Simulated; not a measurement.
Run report: HCl, geometry relaxation

- system: HCl
- method: RKS PBE0-D4/def2-TZVP

Figures and captions count atoms from 1; the log counts them from 0 in places.

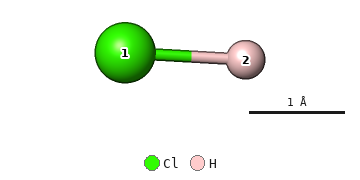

*The structure as given in the input (ball-and-stick view, seen at a tilt; atoms are numbered from 1 in the order of the input).*

Bond lengths as drawn: Cl–H 1.29 Å.

### The input
```yaml
crystal:
  periodic: [false, false, false]
  atoms:
    - {symbol: Cl, position_ang: [2.981532, 0.348650, 1.274097]}
    - {symbol: H, position_ang: [2.188877, 1.131010, 0.632488]}
basis:
  gaussian: {orbitals: def2-TZVP}
hamiltonian: {xc: pbe0, dispersion: d4}
relax: {f_tol: 0.005, max_steps: 200}
```

Hardware: 8 threads of Intel Xeon @ 2.90GHz, 31 GiB of memory available, shared host.

Launched with:
```bash
dft run in.yaml --threads 8 --pin off --events-out ev --progress --plain --max-ram 19148MiB
```

### The program's output
```
Functional definition: PBE0
  name "PBE0"
  cite "Adamo & Barone, J. Chem. Phys. 110, 6158 (1999) doi:10.1063/1.478522"
  cite "Perdew, Burke & Ernzerhof, Phys. Rev. Lett. 77, 3865 (1996) doi:10.1103/PhysRevLett.77.3865"
  parent pbe
  parameter a = 0.25
  parameter kappa = 0.804
  parameter beta = 0.06672455060314922
  exchange = (1 - a)*pbe_x(kappa = kappa, mu = beta*pi^2/3) + a*exact_x
  correlation = pbe_c(beta = beta)
312 factors; their error is unknown
mean field evaluation 1: about -12535.0589 eV, gradient 9.4e0 eV
mean field evaluation 2: about -12535.1393 eV, gradient 8.7e0 eV
mean field evaluation 4: about -12535.2772 eV, gradient 2.2e-1 eV
mean field evaluation 8: about -12535.3158 eV, gradient 5.7e-4 eV
mean field -12535.31578731 eV, -460.6643584413 hartree, gradient 4.2e-5 eV, S^2 0.000000; 0 other end points of the search recorded, 0 dependent functions left out
the calculation of the forces begins
reference -12535.31580268 eV, -460.6643590064 hartree; 9, 9 occupied and 34, 34 virtual orbitals, 312 factors
relax step   1: F+E_penalty+E_count = -12535.32037031 eV  Δ(F+E_penalty+E_count) = +0.000e0 eV  max|allowed force component| = 1.266e-1 eV/Å  Δτ_max = 0.0000 Å  (21 SCF iters, accepted)
these checks for a lower state are left out or cut short: starts, cluster_reference, orbital_swaps, neighbouring_geometries, increment
312 factors; their error is unknown
mean field evaluation 16: about -12535.3163 eV, gradient 9.5e-6 eV
mean field -12535.31634705 eV, -460.6643790114 hartree, gradient 9.9e-6 eV, S^2 0.000000; 0 other end points of the search recorded, 0 dependent functions left out
the calculation of the forces begins
reference -12535.31636240 eV, -460.6643795757 hartree; 9, 9 occupied and 34, 34 virtual orbitals, 312 factors
relax step   2: F+E_penalty+E_count = -12535.32092702 eV  Δ(F+E_penalty+E_count) = -5.567e-4 eV  max|allowed force component| = 5.163e-2 eV/Å  Δτ_max = 0.0019 Å  (25 SCF iters, accepted)
these checks for a lower state are left out or cut short: starts, cluster_reference, orbital_swaps, neighbouring_geometries, increment
312 factors; their error is unknown
mean field -12535.31645842 eV, -460.6643831041 hartree, gradient 1.0e-5 eV, S^2 0.000000; 0 other end points of the search recorded, 0 dependent functions left out
the calculation of the forces begins
reference -12535.31647376 eV, -460.6643836680 hartree; 9, 9 occupied and 34, 34 virtual orbitals, 312 factors
relax step   3: F+E_penalty+E_count = -12535.32103630 eV  Δ(F+E_penalty+E_count) = -1.093e-4 eV  max|allowed force component| = 5.477e-4 eV/Å  Δτ_max = 0.0013 Å  (25 SCF iters, accepted)
312 factors; their error is unknown
mean field evaluation 32: about -12535.1427 eV, gradient 8.7e0 eV
```

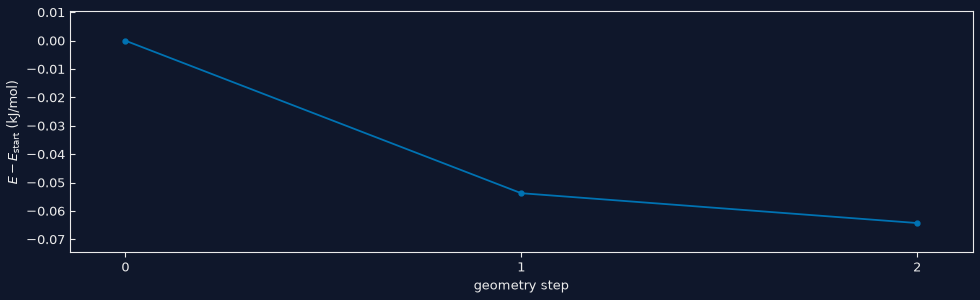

*Progress of the relaxation, step by step (the first geometry is step 0 here and step 1 in the log).*

After 2 geometry steps the energy has fallen by 0.06 kJ/mol. Largest force component: 0.13 eV/Å at the start, 0.00055 eV/Å at the end. The atoms keep their places after the best rigid fit (all moves are under 0.005 Å). Distances before and after: Cl1–H2 1.285 → 1.279 Å. (Atoms are counted from 1 in the order of the input.)

```
mean field -12535.31645842 eV, -460.6643831041 hartree, gradient 1.0e-5 eV, S^2 0.000000; 1 other end points of the search recorded, 0 dependent functions left out
the calculation of the forces begins
reference -12535.31647376 eV, -460.6643836680 hartree; 9, 9 occupied and 34, 34 virtual orbitals, 312 factors
Total energy: -12535.32105165 eV, -460.6645519022 hartree
Atom 0 at     2.979534     0.350622     1.272480 Å, force     0.000548    -0.000541     0.000443 eV/Å
Atom 1 at     2.190875     1.129038     0.634105 Å, force    -0.000548     0.000541    -0.000443 eV/Å
Dipole moment:    -0.161950     0.159847    -0.131090 e Å
```

### Trajectory as extended XYZ (Å, eV, eV/Å), 3 frames, from step=1 to step=3
```
2
Properties=species:S:1:pos:R:3:forces:R:3 step=1 energy=-12535.32037
Cl    2.9815    0.3487    1.2741   -0.1266   0.1249  -0.1024
H     2.1889    1.1310    0.6325    0.1266  -0.1249   0.1024
2
Properties=species:S:1:pos:R:3:forces:R:3 step=2 energy=-12535.32093
Cl    2.9803    0.3498    1.2731   -0.0516   0.0510  -0.0418
H     2.1901    1.1298    0.6334    0.0516  -0.0510   0.0418
2
Properties=species:S:1:pos:R:3:forces:R:3 step=3 energy=-12535.32104
Cl    2.9795    0.3506    1.2725    0.0005  -0.0005   0.0004
H     2.1909    1.1290    0.6341   -0.0005   0.0005  -0.0004
```

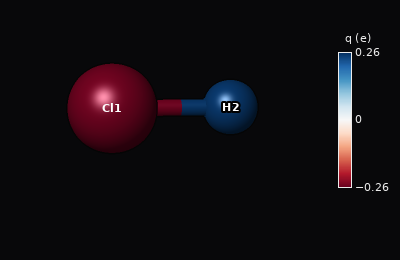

*Mulliken charges, as the colour of each atom (ball-and-stick view, seen at a tilt; atoms are numbered from 1 in the order of the input; Mulliken charges depend strongly on the basis).*

By element: Cl −0.25 and H +0.25 e.

### Summary

| quantity | value |
| --- | --- |
| outcome | converged |
| total energy | −12535.3211 eV |
| mean-field energy | −12535.3165 eV |
| dispersion energy | −0.0046 eV |
| SCF solution under orbital rotations | stable |
| largest force (length of the vector) at the end | 0.001 eV/Å |
| dipole moment | 1.26 D |
| peak memory | 0.63 GiB |

The PBE0-D4/def2-TZVP relaxation behind this (2 atoms in its input) took 0.35 s of wall time on 8 threads of Intel Xeon Platinum 8375C. The machine was shared, and the program was a development build.
